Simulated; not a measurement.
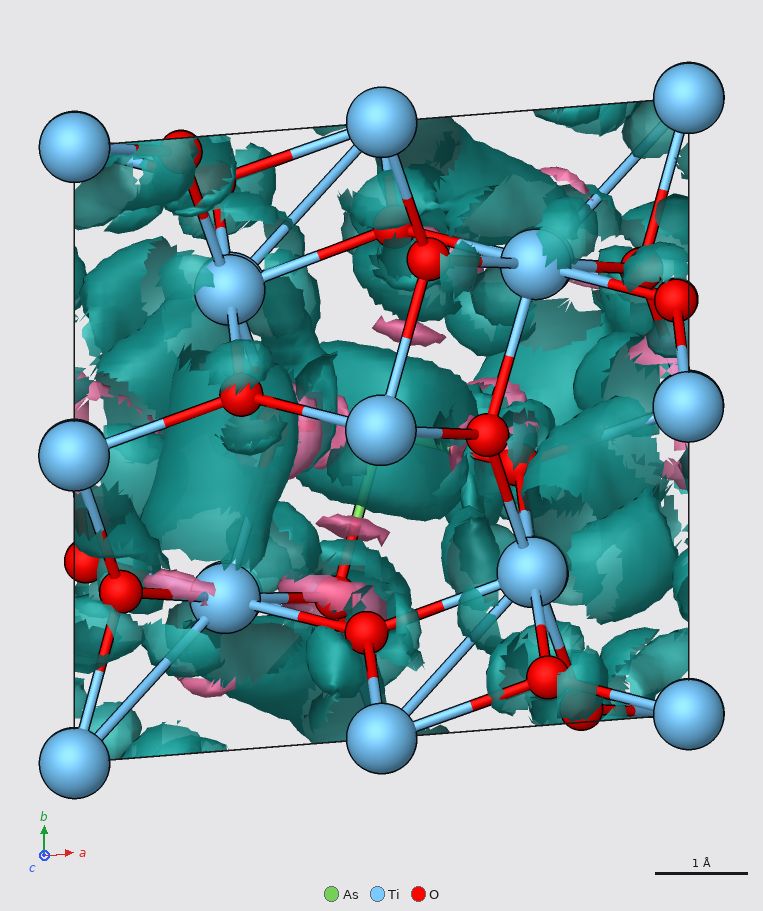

*As on a titanium site in TiO2 (48-site supercell, charge +1 at the neutral defect's positions). Change of density from the neutral defect, for each electron removed, positive where density is lost: teal surfaces at +0.004 and pink ones at −0.004 1/Å³, in the supercell (defect at the centre) seen along the c axis (the regions close to the nuclei are left out). Cores are masked to 0.8 Å (As), 1.0 Å (Ti) and 0.6 Å (O).*

Host space group P4_2/mnm; k mesh 2×2×1, Gaussian smearing of 0.05 eV; spin-polarised; the charge is compensated by a uniform background, with no correction for the cell's size. Periodic copies of the defect are only 7.1 Å apart, so its states may overlap. The defect started at one place with small seeded moments; other sites and spin states weren't tried.

Method: DFT PBE, scalar-relativistic, plane waves, PAW.

Core electrons are frozen (PAW), so the fields are smoothed inside the atomic spheres.

Q: Does the defect hold the charge?

A: The map is the change of the whole density, so it holds the host's screening as well as the carrier: about 20 % of it stands above the even share that like atoms far from the site hold, and about 25 % lies on the seven atoms within 2.0 Å of the site, out of 48. The largest shares are on the As atom at the site (under 10 %). Shares are sums over atomic cells sized by the Bader volumes. Neither charge state keeps a moment in this calculation; in the one with an odd electron count both spins share partly filled bands, which isn't shown to be the ground state. The neutral cell has no gap at its Fermi level: its highest electrons sit in a partly filled band, so moments needn't be whole; PBE's narrow gaps, its spreading of carriers and the small cell can add to this.

Run times: 4.6 min (charged defect), 11 s (perfect supercell) and 4.6 min (neutral defect), on 4 threads of Arm Neoverse N1 (shared host).
